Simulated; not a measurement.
# Si: the cost of one run

Method: DFT PBE, scalar-relativistic, plane waves, PAW.

## 1. The structure to begin with

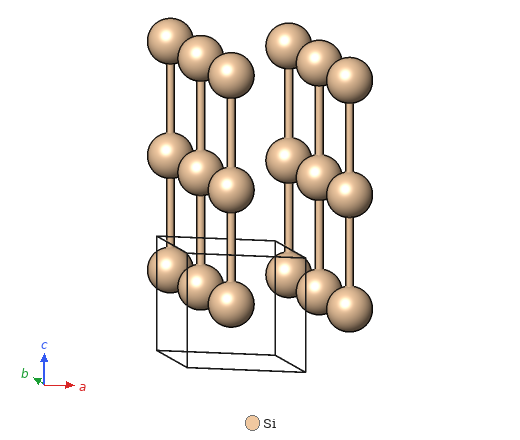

Start, viewed slightly off an axis; silicon light orange. 2×3×3 cells are drawn.

As a file:

```cif
data_structure
_symmetry_space_group_name_H-M 'P 1'
_symmetry_Int_Tables_number 1
_cell_length_a 2.6477
_cell_length_b 2.6477
_cell_length_c 2.4874
_cell_angle_alpha 90.000
_cell_angle_beta 90.000
_cell_angle_gamma 119.992
_cell_volume 15.10
loop_
_atom_site_label
_atom_site_type_symbol
_atom_site_fract_x
_atom_site_fract_y
_atom_site_fract_z
_atom_site_occupancy
Si1 Si 0.50000 0.50000 0.50000 1
```

The cell was relaxed beforehand at this level, from a generated guess; it is a trial structure. At a tolerance of 0.05 Å it has space group P6/mmm (No. 191); it has 15.10 Å³/atom, an uncorrected energy of +0.31 eV/atom over the standard state.

## 2. Static run: bands, density of states and charges

Contents of input.yaml:

```yaml
crystal:
  lattice:
    - [1.3240249129, -2.2928874938, 0.0]
    - [1.3240249129, 2.2928874938, 0.0]
    - [0.0, 0.0, 2.4873720848]
  atoms:
    - { symbol: Si, position: [0.5, 0.5, 0.5] }
basis:
  ecutwfc: 420
kpoints:
  mp_grid: { grid: [24, 24, 22] }
  band_path:
    path:
      - [[0.0, 0.0, 0.0], [4.262e-05, 0.49998934, 0.0], [-0.3332694, 0.66662405, 0.0], [0.0, 0.0, 0.0], [0.0, 0.0, 0.5], [4.262e-05, 0.49998934, 0.5], [-0.3332694, 0.66662405, 0.5], [0.0, 0.0, 0.5]]
      - [[4.262e-05, 0.49998934, 0.5], [4.262e-05, 0.49998934, 0.0]]
      - [[-0.3332694, 0.66662405, 0.5], [-0.3332694, 0.66662405, 0.0]]
    npoints: 14
hamiltonian:
  xc: pbe
scf:
  occupations: { method: gaussian, width: 0.1 }
  n_extra_bands: 6
output:
  forces: true
  stress: true
  eigenvalues: true
  populations: true
  dos: { projected: true, de: 0.02, nscf_kmesh: { grid: [29, 29, 27] } }
  bader: true
  write_density: true
  write_potential: true
  elf: true
  volumetric_format: npy
```

Run with:

```bash
dft run input.yaml --threads 1 --pin off --max-ram 2560MiB --backend cpu --events-out ev --progress --plain --runs-dir out
```

What time and memory should one allow on 1 thread of Arm Neoverse V1, shared host?

About 38 s, with a peak of 0.56 GiB.
